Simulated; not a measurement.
# Eu: density of states by spin

Eu in the cubic space group Im3̄m; a = 4.606 Å. Calculated with the LDA+U functional (a plane-wave cutoff of 420 eV and 12 × 12 × 12 k-points); the density of states was taken on 18 × 18 × 18 k-points. An effective U acts on Eu f (6 eV). Moments: Eu 7.1 μB, on a single atom of the cell. Other orders can lie lower.

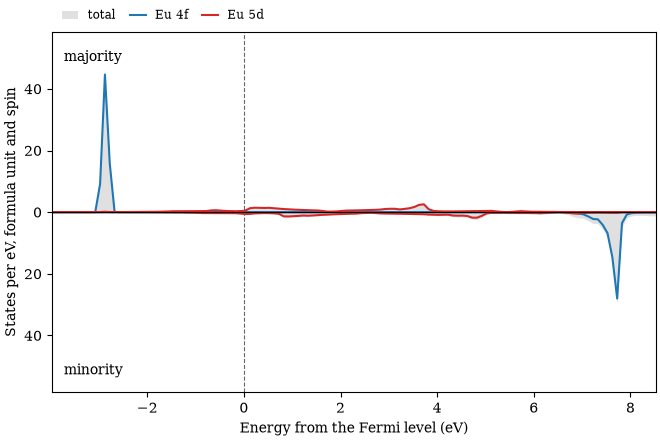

The net spin moment, the surplus of filled majority states, is 7.30 μB per formula unit. At the Fermi level the two spins have 0.46 (majority) and 0.69 (minority) states per eV and formula unit.

Run time: 19 s on 2 threads of Arm Neoverse V1, shared host (SCF, bands and DOS, LDA+U, spin-polarised, Eu, 1 atom, k-mesh 12×12×12, cutoff 420 eV, dense mesh 18×18×18).
